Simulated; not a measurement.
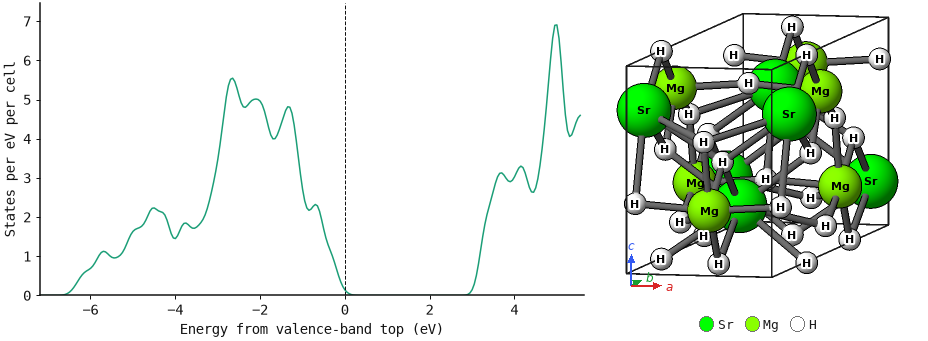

Density of states, beside the structure. Energies are counted from the top of the valence band. The curve is built from the levels of the k mesh with Gaussians 0.3 eV wide, which also blur the band edges.

Calculation on SrMgH4, space group Cmc2_1 (No. 36), 12 atoms in the cell; a = 7.00 Å, b = 7.00 Å, c = 5.53 Å, α = 90.00°, β = 90.00°, γ = 147.19°.

Computed with an electronic-structure code: DFT, r2SCAN+rVV10, plane waves, PAW, no spin polarisation, 8×8×6 k mesh, 500 eV cutoff, Fermi-Dirac smearing of 0.03 eV.

Metal or insulator, going by the density of states?

There is a gap; over the k points computed it is 3.14 eV (indirect; the smallest direct gap is 3.70 eV).

How wide is the upper valence band?

The upper group of valence states starts about 6.4 eV under the valence-band top, with a gap beneath it; it holds about 16 electrons a cell.

The r2SCAN+rVV10 single point behind this (12 atoms in its input) took 30 s of wall time on 4 threads of Arm Neoverse V2, with a peak memory of 1.3 GiB. The host was shared with other jobs. The program was a development build.
